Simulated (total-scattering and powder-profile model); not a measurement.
# G(r) of K₃MnH₅ with X-rays and with neutrons

K₃MnH₅, tetragonal, space group I4/mcm (No. 140); a = 7.658 Å and c = 11.623 Å (computed by DFT). Both functions were computed from this structure, cut at Q = 40 Å⁻¹.

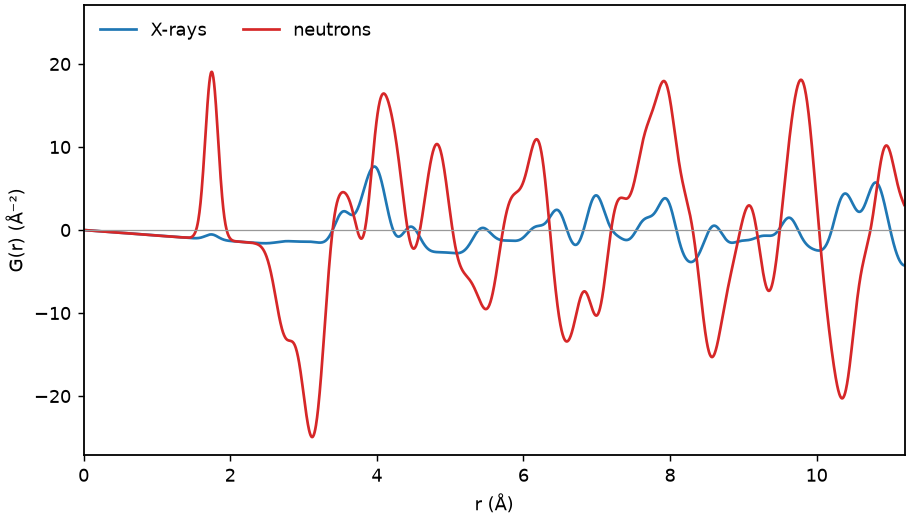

Every pair of atoms contributes at the same distance to both curves, but not with the same weight, since it counts by the product of what both atoms scatter. K–Mn pairs, nearest at 3.54 Å, have a weight of 5.08 with X-rays and −8.51 with neutrons (1 would be a pair of average scatterers). With a negative weight such pairs lower the curve where they lie. X-rays weigh atoms by their electrons (Mn 25, K 19 and H 1), neutrons by nuclear scattering lengths (Mn −3.7 fm, K 3.7 fm and H −3.7 fm). Whether K₃MnH₅ takes this structure at room conditions isn't tested here.
